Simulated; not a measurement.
# Dielectric response of CaF2 (111) films, part 3 of 3

Aim: the electronic and static ε of fluorite CaF2 (111) from films of several thicknesses in a field.

Plane-wave DFT, PBE, built-in PAW (the session's first sound run).

So far, equivalent conductor thickness p/(ε₀AE) (Å): step 6 (response with the atoms held, 6 atoms, units 2) 3.75; step 19 (12 atoms, units 4) 7.34; step 22 (12 atoms, units 4, ions relaxed) 12.0; step 27 (15 atoms, units 5) 9.14; step 30 (15 atoms, units 5, ions relaxed) 14.9.

## 32. The series together

Times are for 4 threads of Arm Neoverse V1, shared host. Results by setting:

```tsv
no.	units	gap by band count (eV)	ionisation energy, upper face (eV)	electron affinity, upper face (eV)	time	memory (GiB)
1	2	6.617	8.105	1.488	11 s	0.57
2	3	6.700	8.134	1.434	26 s	0.73
3	4	6.744	8.143	1.400	45 s	0.90
4	5	6.766	8.147	1.382	73 s	1.1
5	6	6.779	8.152	1.373	1.9 min	1.3
```

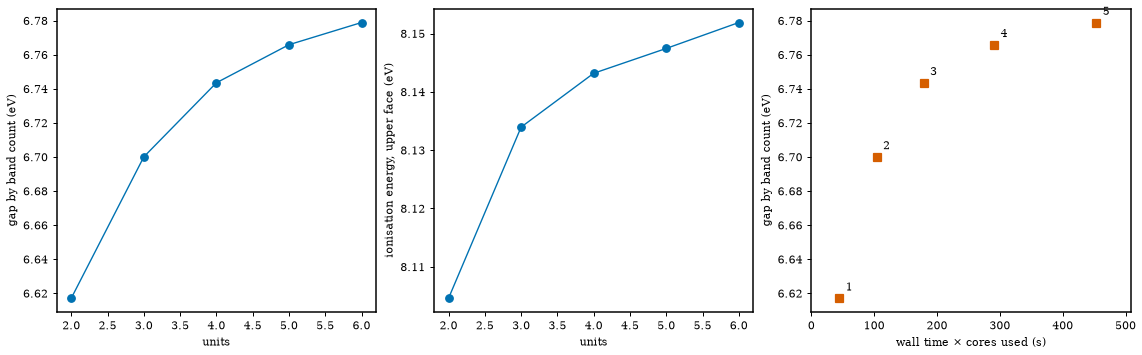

The series as plots; the last panel sets the first result against cost, with the runs numbered as in the table.

The valence density, planar mean (2) oscillates, so the rows of the table below give means over windows of 1.42 Å about each position, cut where the curve ends. Its maxima inside the range that stand out by 2 % of the span (Å: e/Å³): 9.1: 0.785, 9.8: 0.747, 10.5: 0.797, 12.2: 0.797, 12.9: 0.747, 13.6: 0.785. Its minima: 9.4: 0.702, 10.1: 0.709, 11.4: 0.156, 12.6: 0.709, 13.4: 0.702.

The runs together. The valence density, planar mean by z; means over each step:

```tsv
z (Å)	2 (e/Å³)	3 (e/Å³)	4 (e/Å³)	5 (e/Å³)	6 (e/Å³)
4.97	3.2e-6	3.7e-6	4.0e-6	4.5e-6	4.9e-6
6.39	3.3e-4	3.8e-4	4.0e-4	4.6e-4	5.1e-4
7.81	0.0548	0.0641	0.0716	0.0807	0.0886
9.23	0.687	0.694	0.702	0.709	0.715
10.65	0.566	0.553	0.541	0.529	0.517
12.07	0.563	0.569	0.582	0.595	0.607
13.49	0.690	0.689	0.680	0.669	0.658
14.91	0.0568	0.436	0.436	0.449	0.459
16.33	3.4e-4	0.735	0.741	0.742	0.740
17.75	3.3e-6	0.187	0.375	0.364	0.367
19.17	0	0.00111	0.737	0.744	0.745
20.59	0	1.0e-5	0.368	0.420	0.407
22.01	0	0	0.00399	0.700	0.705
```

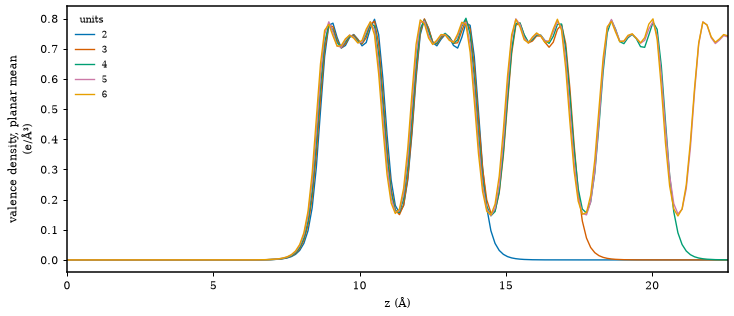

Valence density, planar mean against z.

## 33. The relaxed film, single point, 18 atoms, units 6

File input.yaml:

```yaml
crystal:
  lattice:
    - [3.8608030283, -2.9e-09, 0.0]
    - [-1.9304015116, 3.3435535029, 0.0]
    - [0.0, 0.0, 35.3378285838]
  atoms:
    - { symbol: F, position: [0.6666666667, 0.3333333333, 0.2496473835] }
    - { symbol: Ca, position: [0.3333333333, 0.6666666667, 0.2730958762] }
    - { symbol: F, position: [0.0, 0.0, 0.2960900776] }
    - { symbol: F, position: [0.3333333333, 0.6666666667, 0.3405632196] }
    - { symbol: Ca, position: [0.0, 0.0, 0.3635986168] }
    - { symbol: F, position: [0.6666666667, 0.3333333333, 0.386506081] }
    - { symbol: F, position: [0.0, 0.0, 0.4316428796] }
    - { symbol: Ca, position: [0.6666666667, 0.3333333333, 0.4545439151] }
    - { symbol: F, position: [0.3333333333, 0.6666666667, 0.4774529716] }
    - { symbol: F, position: [0.6666666667, 0.3333333333, 0.5225470275] }
    - { symbol: Ca, position: [0.3333333333, 0.6666666667, 0.5454560855] }
    - { symbol: F, position: [0.0, 0.0, 0.5683571197] }
    - { symbol: F, position: [0.3333333333, 0.6666666667, 0.6134939184] }
    - { symbol: Ca, position: [0.0, 0.0, 0.6364013838] }
    - { symbol: F, position: [0.6666666667, 0.3333333333, 0.6594367801] }
    - { symbol: F, position: [0.0, 0.0, 0.7039099224] }
    - { symbol: Ca, position: [0.6666666667, 0.3333333333, 0.7269041245] }
    - { symbol: F, position: [0.3333333333, 0.6666666667, 0.750352617] }
kpoints:
  mp_grid: { grid: [12, 12, 1] }
hamiltonian:
  xc: pbe
scf:
  occupations: { method: fixed }
  convergence: { dr2_threshold: 1.0e-09 }
efield:
  axis: 3
  dipole_correction: true
  ramp_position: 0.97
  ramp_width: 0.06
output:
  eigenvalues: true
  dos: { projected: true, e_range: [-7, 7] }
  write_potential: true
  write_density: true
  volumetric_format: npy
checkpoint:
  write: end6.run
  compress: false
  write_wavefunctions: false
```

On the command line:

```sh
> dft run input.yaml --threads 4 --pin off --max-ram 16384MiB --backend cpu --events-out ev --progress --plain --runs-dir out
```

Run time: 35 s. Hardware: 4 threads of Arm Neoverse V1, shared host; peak memory 1.5 GiB; 2.3 min of CPU time.

Running mean over 3.152 Å of the planar mean; the ramp of the sawtooth is left out. Table of electron's electrostatic potential energy less the highest filled level by z:

```tsv
z (Å)	electron's electrostatic potential energy less the highest filled level (eV)
4	8.15
6	8.13
8	4.24
10	-0.0983
12	-0.105
14	-0.0292
16	-0.227
18	-0.0269
20	-0.0991
22	-0.143
24	-0.0431
26	0.0887
28	6.65
30	8.15
```

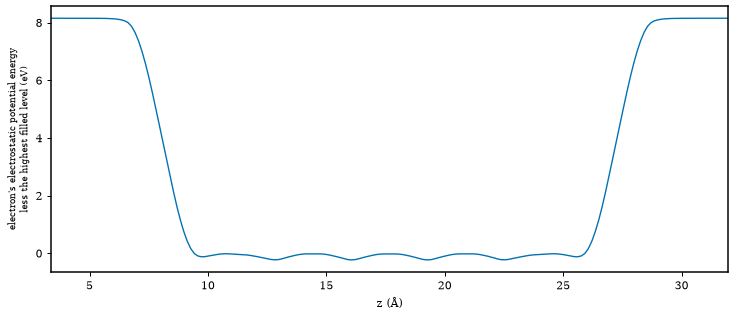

Electron's electrostatic potential energy less the highest filled level against z.

The gap is 6.78 eV, with the valence edge 8.15 eV and the conduction edge 1.37 eV under the upper vacuum level.

## 34. Single point, 18 atoms, units 6, field 0.05 V/Å

Edit input.yaml of step 33 so:

```diff
@@ -30,3 +30,3 @@
   occupations: { method: fixed }
-  convergence: { dr2_threshold: 1.0e-09 }
+  convergence: { dr2_threshold: 1.0e-10 }
 efield:
@@ -36,5 +36,4 @@
   ramp_width: 0.06
+  amplitude: 0.05
 output:
-  eigenvalues: true
-  dos: { projected: true, e_range: [-7, 7] }
   write_potential: true
@@ -42,5 +41 @@
   volumetric_format: npy
-checkpoint:
-  write: end6.run
-  compress: false
-  write_wavefunctions: false
```

The job ended after 39 s (4 threads; peak memory 1.5 GiB).

The dipole is 0.0390 e·Å, and the gap on the mesh 6.392 eV.

## 35. Single point, 18 atoms, units 6, field -0.05 V/Å

Edit input.yaml of step 34 so:

```diff
@@ -36,3 +36,3 @@
   ramp_width: 0.06
-  amplitude: 0.05
+  amplitude: -0.05
 output:
```

It took 39 s on 4 threads; peak memory 1.5 GiB.

The dipole is -0.0390 e·Å, and the gap on the mesh 6.392 eV.

## 36. Response with the atoms held, 18 atoms, units 6

This step: plane-wave DFT, PBE, built-in PAW; response to a field along the normal, atoms held.

Local field over the applied field, running mean. From the potentials at -0.05 and 0.05 V/Å; running mean over 3.152 Å, taken twice. Table of local field over applied field by z:

```tsv
z (Å)	local field over applied field
5.0	0.992
7.5	0.786
10.0	0.473
12.5	0.439
15.0	0.442
17.5	0.442
20.0	0.442
22.5	0.440
25.0	0.457
27.5	0.734
30.0	0.984
```

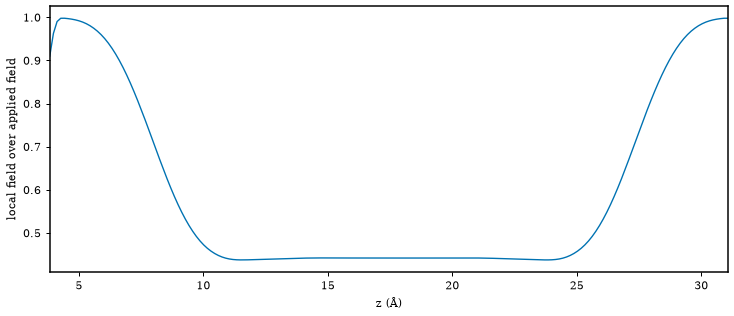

Local field over applied field, plotted against z.

The induced dipole is that of a conductor 10.93 Å thick.

## 37. Electronic ε from the series

This step: plane-wave DFT, PBE, built-in PAW; permittivity from the thickness series, atoms held.

Each added layer adds t(1 − 1/ε) to the dipole term, so the slope against thickness gives ε without a choice of where the film ends.

Numbers from this step:

| Item | Value |
| --- | --- |
| slope | 0.5582 |
| intercept of the fit | 1.051 Å |
| ε of the interior | 2.263 |

The equivalent conductor thickness by distance between the outer atoms:

```tsv
distance between the outer atoms (Å)	equivalent conductor thickness (Å)
4.84	3.75
8.05	5.55
11.27	7.34
14.48	9.13
17.69	10.9
```

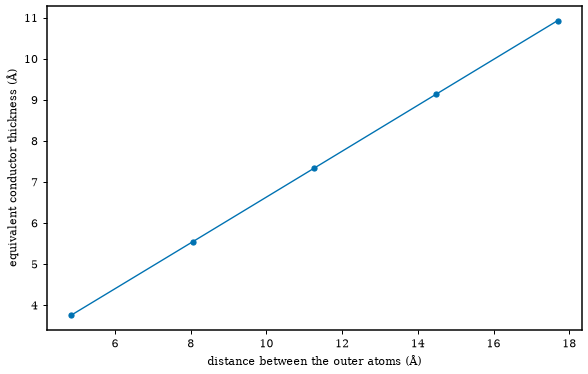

Equivalent conductor thickness, plotted against distance between the outer atoms.

By hand, from the thinnest and the thickest film: slope = (10.929 − 3.754) / (17.694 − 4.838) = 0.558, so ε = 1/(1 − 0.558) = 2.26.

## 38. Static ε from the series

This step: plane-wave DFT, PBE, built-in PAW; permittivity from the thickness series, atoms relaxed.

The same fit for the relaxed films. The nearer its slope lies to 1, the more ε hangs on small errors.

This step gave:

| Property | Result |
| --- | --- |
| slope | 0.8906 |
| intercept of the fit | 1.975 Å |
| ε of the interior | 9.143 |

Table of equivalent conductor thickness by distance between the outer atoms:

```tsv
distance between the outer atoms (Å)	equivalent conductor thickness (Å)
4.84	6.29
11.27	12.0
14.48	14.9
```

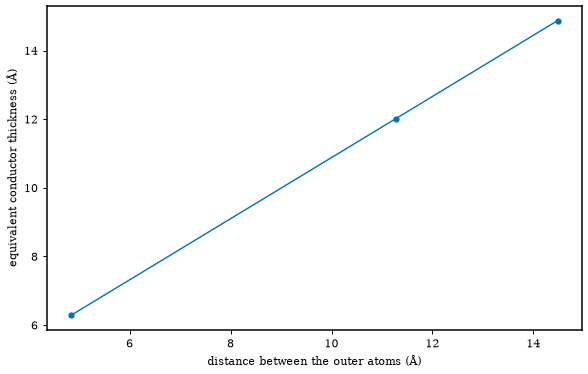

Equivalent conductor thickness, plotted against distance between the outer atoms.

By hand, from the thinnest and the thickest film: slope = (14.872 − 6.286) / (14.481 − 4.840) = 0.891, so ε = 1/(1 − 0.891) = 9.14. One nm of such a film has the capacitance of 3.9/9.14 = 0.43 nm of SiO₂ (its equivalent oxide thickness).

## 39. The bulk crystal

This step: plane-wave DFT, PBE, built-in PAW.

System of this step: fluorite CaF2. Symmetry: Fm-3m, No. 225, cubic system. Conventional cell: a = 5.460 Å, b = 5.460 Å, c = 5.460 Å, α = 90.00°, β = 90.00°, γ = 90.00°. Ca has 8 F at 2.36 Å nearest. Nearest to F lie 4 Ca at 2.36 Å. Farther neighbours and most contacts between anions are not listed.

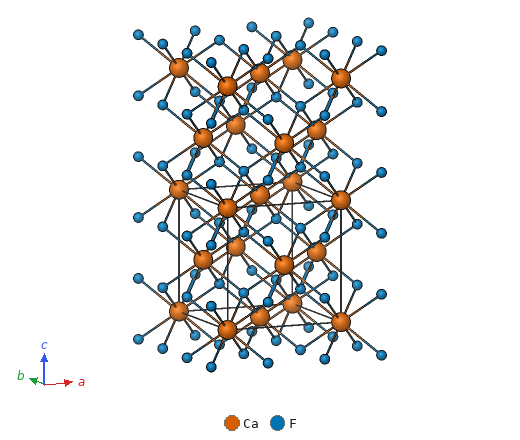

The cell of this step (calcium orange, fluorine blue). 1×1×2 conventional cells are drawn. Some periodic images of atoms are drawn too.

Band edges are better read in the bulk than in a thin slab, where confinement and surface states shift them. The bulk run gives them against its mean potential.

File input.yaml:

```yaml
crystal:
  lattice:
    - [0.0, 2.73, 2.73]
    - [2.73, 0.0, 2.73]
    - [2.73, 2.73, 0.0]
  atoms:
    - { symbol: Ca, position: [0.0, 0.0, 0.0] }
    - { symbol: F, position: [0.25, 0.25, 0.25] }
    - { symbol: F, position: [0.75, 0.75, 0.75] }
kpoints:
  mp_grid: { grid: [10, 10, 10] }
  band_path: { path: [VBM, CBM], npoints: 1 }
hamiltonian:
  xc: pbe
scf:
  occupations: { method: fixed }
  convergence: { dr2_threshold: 1.0e-09 }
output:
  eigenvalues: true
checkpoint:
  write: bulk.run
  compress: false
  write_wavefunctions: false
```

Elapsed: 0.99 s, on 4 threads; peak memory 0.29 GiB.

Numbers from this step:

| Item | Value |
| --- | --- |
| gap on the k-mesh | 7.308 eV |
| gap along the path | 7.308 eV |
| smallest direct gap along the path | 7.562 eV |
| gap, the smaller of path and mesh | 7.308 eV |

The gap is 7.31 eV.

## 40. Band edges against the vacuum, levels PBE

This step: plane-wave DFT, PBE, built-in PAW; band edges against the vacuum, bulk levels by PBE.

System of this step: CaF2 (111), 6 units. The cell holds 18 atoms: 12 F and 6 Ca. Its edges and angles: a = 3.861 Å, b = 3.861 Å, c = 35.338 Å, α = 90.0°, β = 90.0°, γ = 120.0°. It derives from CaF2 (fluorite CaF2). Vacuum lies along c.

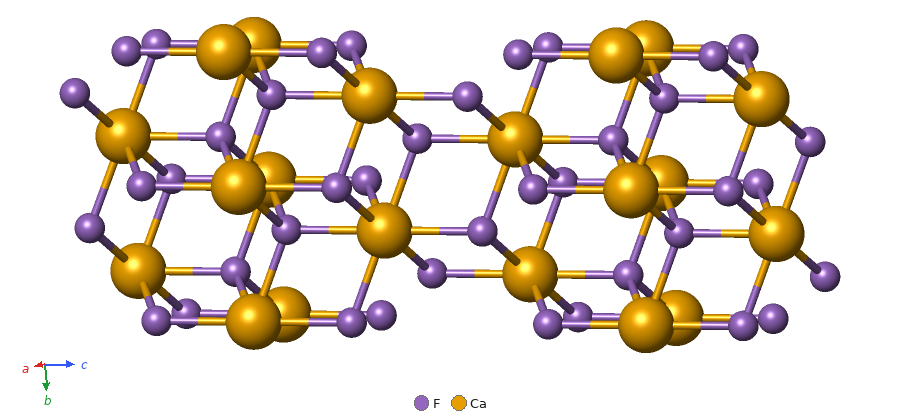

The cell of this step (fluorine purple, calcium orange). 1×2×1 cells are drawn. Some periodic images of atoms are drawn too.

The averaged potential in the middle of the thickest slab ties the bulk's levels to the vacuum level.

File align.yaml:

```yaml
surface:
  bulk: { run: bulk.run }
  slab: { run: end6.run, axis: 3 }
  face: plus
  period: 3.15233
```

On the command line:

```sh
> dft align-bands align.yaml -- --threads 4 --pin off
```

The job ended after 2.5 s (4 threads).

This step gave:

- ionisation energy: 8.109 eV
- electron affinity: 0.8018 eV
- slab level shift: -0.04257 eV

Check by hand: ionisation energy less affinity, 8.11 − (0.80) = 7.31 eV, is the bulk gap at this level.

The program warns that the averaged potential varies by 0.21 eV in the slab's middle, which these edges carry as an error.

## 41. The bulk with HSE06, k-mesh 6×6×6

This step: plane-wave DFT, HSE06, built-in PAW.

System of this step: fluorite CaF2. The structure is cubic, space group Fm-3m (No. 225). Conventional cell: a = 5.460 Å, b = 5.460 Å, c = 5.460 Å, α = 90.00°, β = 90.00°, γ = 90.00°. Nearest to Ca lie 8 F at 2.36 Å. Nearest to F lie 4 Ca at 2.36 Å. Farther neighbours and most contacts between anions are not listed.

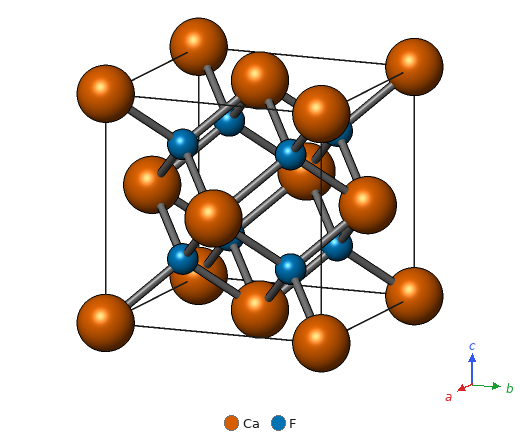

The cell of this step (calcium orange, fluorine blue). Some periodic images of atoms are drawn too.

A hybrid functional removes part of the gap error, and is affordable in the small bulk cell.

input.yaml, the sections that differ from step 39:

```yaml
kpoints:
  mp_grid: { grid: [6, 6, 6] }
hamiltonian:
  xc: hse06
scf:
  occupations: { method: fixed }
  convergence: { dr2_threshold: 1.0e-08 }
checkpoint:
  write: bulk-hse.run
  compress: false
  write_wavefunctions: false
# crystal, output: as in step 39
```

On the command line:

```sh
> dft run input.yaml --threads 4 --pin off --max-ram 16384MiB --backend cpu --events-out ev --progress --plain --runs-dir out
```

It took 5 s on 4 threads; peak memory 1 GiB; 16 s of CPU time.

This step gave:

| Item | Value |
| --- | --- |
| gap on the k-mesh | 9.376 eV |

The gap is 9.38 eV.

## 42. Band edges against the vacuum, levels HSE06

This step: plane-wave DFT, PBE, built-in PAW; band edges against the vacuum, bulk levels by HSE06.

System of this step: CaF2 (111), 6 units. The cell holds 18 atoms: 12 F and 6 Ca. Its edges and angles: a = 3.861 Å, b = 3.861 Å, c = 35.338 Å, α = 90.0°, β = 90.0°, γ = 120.0°. It derives from CaF2 (fluorite CaF2). Vacuum lies along c.

The same line-up with the hybrid's levels.

File align.yaml:

```yaml
surface:
  bulk: { run: bulk.run, levels_from: { run: bulk-hse.run } }
  slab: { run: end6.run, axis: 3 }
  face: plus
  period: 3.15233
```

On the command line:

```sh
> dft align-bands align.yaml -- --threads 4 --pin off
```

Wall time 0.08 s (4 threads).

This step gave:

| Item | Value |
| --- | --- |
| ionisation energy | 9.721 eV |
| electron affinity | 0.3441 eV |

Check by hand: ionisation energy less affinity, 9.72 − (0.34) = 9.38 eV, is the bulk gap at this level.

The program warns that the averaged potential varies by 0.21 eV in the slab's middle, which these edges carry as an error.

## 43. Varying the input: crystal.symmetry = {"detect": false}

This step: plane-wave DFT, PBE, built-in PAW.

System of this step: CaF2 (111), 2 units. The cell holds 6 atoms: 4 F and 2 Ca. Its edges and angles: a = 3.861 Å, b = 3.861 Å, c = 22.728 Å, α = 90.0°, β = 90.0°, γ = 120.0°. It derives from CaF2 (fluorite CaF2). Vacuum lies along c.

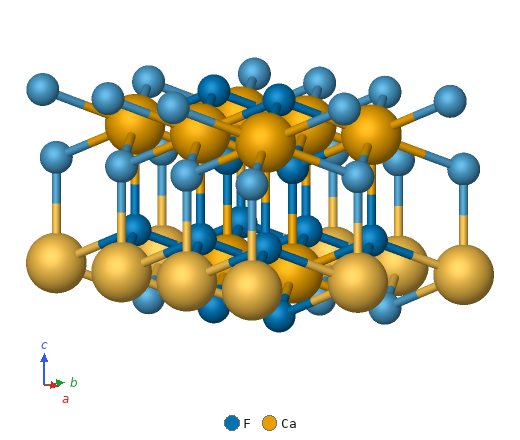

The cell of this step (fluorine blue, calcium orange). 2×1×1 cells are drawn. Some periodic images of atoms are drawn too.

A run with a changed input: it repeats the earlier run at 0.05 V/Å, 2 units with crystal.symmetry to detect: false.

File input.yaml:

```yaml
crystal:
  lattice:
    - [3.8608030283, -2.9e-09, 0.0]
    - [-1.9304015116, 3.3435535029, 0.0]
    - [0.0, 0.0, 22.7284987047]
  atoms:
    - { symbol: F, position: [0.6666666667, 0.3333333333, 0.3935778194] }
    - { symbol: Ca, position: [0.3333333333, 0.6666666667, 0.4299850704] }
    - { symbol: F, position: [0.0, 0.0, 0.465935651] }
    - { symbol: F, position: [0.3333333333, 0.6666666667, 0.5340643439] }
    - { symbol: Ca, position: [0.0, 0.0, 0.5700149327] }
    - { symbol: F, position: [0.6666666667, 0.3333333333, 0.6064221826] }
  symmetry: { detect: false }
kpoints:
  mp_grid: { grid: [12, 12, 1] }
hamiltonian:
  xc: pbe
scf:
  occupations: { method: fixed }
  convergence: { dr2_threshold: 1.0e-10 }
efield:
  axis: 3
  dipole_correction: true
  ramp_position: 0.97
  ramp_width: 0.06
  amplitude: 0.05
output:
  write_potential: true
  write_density: true
  volumetric_format: npy
```

On the command line:

```sh
> dft run input.yaml --threads 4 --pin off --max-ram 16384MiB --backend cpu --events-out ev --progress --plain --runs-dir out
```

Elapsed: 22 s, on 4 threads; peak memory 0.96 GiB.

This step gave:

```
gap on the k-mesh       : 6.584 eV
dipole along the normal : 0.01339 e·Å
```

```tsv
quantity	this run	earlier run	difference
dipole along the normal (e·Å)	0.01339	0.01339	1.2e-8
gap on the k-mesh (eV)	6.584	6.584	-4.0e-7
```

Nothing in the table moves by 0.01 in its unit (for the dipole 0.5 % and 5e-5 e·Å).

## 44. The same run with other settings: hamiltonian.dispersion = "d4"

This step: plane-wave DFT, PBE, built-in PAW, but for the change named below.

Another changed input: it repeats the earlier run at 0.05 V/Å, 2 units with hamiltonian.dispersion to d4.

Edit input.yaml of step 43 so:

```diff
@@ -12,3 +12,2 @@
     - { symbol: F, position: [0.6666666667, 0.3333333333, 0.6064221826] }
-  symmetry: { detect: false }
 kpoints:
@@ -17,2 +16,3 @@
   xc: pbe
+  dispersion: d4
 scf:
```

Elapsed: 6 s, on 4 threads; peak memory 0.57 GiB; 23 s of CPU time.

```tsv
quantity	this run	earlier run	difference
dipole along the normal (e·Å)	0.01339	0.01339	0
gap on the k-mesh (eV)	6.584	6.584	0
```

Nothing in the table moves by 0.01 in its unit (for the dipole 0.5 % and 5e-5 e·Å).

## 45. What came out

| Item | Value |
| --- | --- |
| electronic ε from the thickness series | 2.26 |
| static ε from the thickness series | 9.14 |
| local electronic ε, middle of 6 units | 2.26 |
| ionisation energy, levels by PBE | 8.11 eV |
| electron affinity, levels by PBE | 0.802 eV |
| ionisation energy, levels by HSE06 | 9.72 eV |
| electron affinity, levels by HSE06 | 0.344 eV |

What this shows: The films give an electronic ε of 2.26 and a static ε of 9.14. The slope of the series and the field inside the thickest film give 2.26 and 2.26, in agreement. Ions raise ε from 2.26 to 9.14. HSE06 levels deepen the valence edge by 1.61 eV on the same PBE surface dipole. The alignment warns that the averaged potential still varies by 0.21 eV in the slab's middle, which the band edges carry as an error. The in-plane lattice constants are held at typed bulk values. Semilocal functionals tend to overestimate the electronic ε a little.

Computed beside measured:

| quantity | measured | PBE, slope of the films |
| --- | --- | --- |
| static dielectric constant (real relative permittivity at 29.25 GHz, 15 K) | 6.483 | 9.14 (+41.0 %) |

Measured values from arxiv:1209.0110 (2012).

**Verdict.** The static dielectric constant is off by +41.0 %: a clear miss. The grades are ours: good and fair within 10 and 25 % for the static dielectric constant. Zero-point motion and thermal motion (measured at up to 15 K) are not in the computed static dielectric constant.

[Logs are printed without paths, hosts, clocks, repeated set-up lines and the standing remarks that a program may print on its own settings, such as how far it seeks lower states.]

[Hosts, paths, dates, database ids (printed as entryN), source tags and the programs' standing remarks are cut or masked in the printed files.]

[Maps of the electrostatic potential energy from the program leave out the sawtooth potential of an applied field or a dipole correction, so their vacuum need not be flat; planar profiles and work functions include it.]
